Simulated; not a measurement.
# Formation energy of Zn_i in CaZnC₂O₆

A Zn interstitial, placed in a void with 5 neighbours (Zn_i) in CaZnC₂O₆ (R3̄), in a supercell of 80 atoms, by PBEsol. Formation energies are given with chemical potentials of the pure elements. For Zn this is the Zn-rich limit, where the defect costs the least; other conditions shift all charge states alike. The solid line is the lowest formation energy, dotted lines continue each charge state, and the slope is the charge.

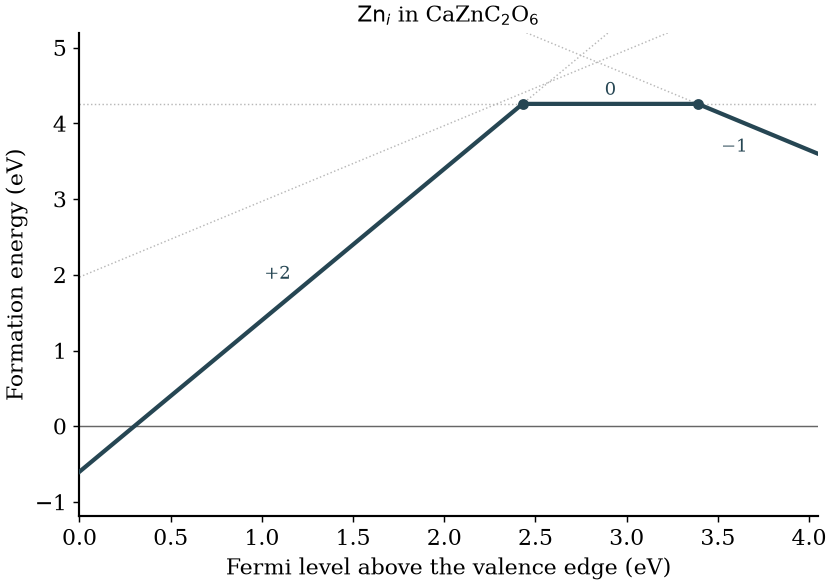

From the valence edge to the conduction edge the lowest charge state goes +2 → 0 → −1. The transition levels are ε(+2/0) = 2.43 eV and ε(0/−1) = 3.39 eV above the valence edge. +1 is never the lowest state: the defect goes from +2 straight to 0, which is called negative-U behaviour. The formation energy is negative below about 0.3 eV; the crystal would take up the defect until the Fermi level leaves that range.

```
charge state  formation energy at the valence edge (eV)  at the conduction edge (eV)
          +2                                      −0.60                         7.50
          +1                                       1.97                         6.02
           0                                       4.26                         4.26
          −1                                       7.65                         3.60
```

Charge states from +2 to −1 were run. Only this site was run; in some charge states another one may be lower. Charged states carry corrections for the periodic images and the potential's zero, of up to 1.21 eV. PBEsol gives a gap of 4.05 eV, probably less than the measured one, and it can misplace deep levels by an eV or more. Whether CaZnC₂O₆ takes this structure at room conditions isn't tested here.

Unless a measurement is named, the values are calculated.

Measured cost of this study's runs, whether or not they are used above, all on 4 threads of Arm Neoverse V1, shared host:

| run | level | formula | atoms | charge | k-mesh | cutoff | runs | wall time |
| --- | --- | --- | --- | --- | --- | --- | --- | --- |
| relaxation of atoms | PBEsol, spin-polarised | Ca8Zn9C16O48 | 81 | -1 | 1×1×1 | 420 eV | 1 | 14 min |
| relaxation of atoms | PBEsol | Ca8Zn9C16O48 | 81 | 0 | 1×1×1 | 420 eV | 1 | 4.5 min |
| relaxation of atoms | PBEsol, spin-polarised | Ca8Zn9C16O48 | 81 | +1 | 1×1×1 | 420 eV | 1 | 10 min |
| relaxation of atoms | PBEsol | Ca8Zn9C16O48 | 81 | +2 | 1×1×1 | 420 eV | 1 | 4.5 min |
| relaxation of atoms | PBEsol | CaZnC2O6 | 80 | 0 | 1×1×1 | 420 eV | 1 | 19 s |
| SCF and bands | PBEsol | CaZnC2O6 | 10 | 0 | 7×7×7 | 420 eV | 2 | 13 s each |
| SCF and fields at the nuclei, from a saved state | PBEsol, spin-polarised | Ca8Zn9C16O48 | 81 | -1 | 2×2×2 | 420 eV | 1 | 4.4 min |
| SCF, from a saved state | PBEsol | Ca8Zn9C16O48 | 81 | 0 | 2×2×2 | 420 eV | 4 | 2 to 2.8 min each |
| SCF and fields at the nuclei, from a saved state | PBEsol, spin-polarised | Ca8Zn9C16O48 | 81 | +1 | 2×2×2 | 420 eV | 1 | 4.4 min |
| SCF, from a saved state | PBEsol | Ca8Zn9C16O48 | 81 | +2 | 2×2×2 | 420 eV | 1 | 2.1 min |
| SCF | PBEsol | CaZnC2O6 | 80 | 0 | 2×2×2 | 420 eV | 1 | 30 s |
| place-levels (post-processing) | PBEsol | Ca8Zn9C16O48 | 81 | 0 | – | – | 1 | 0.53 s |

Each time is that of one step. Some steps read the files of earlier runs, which need not all be listed here.
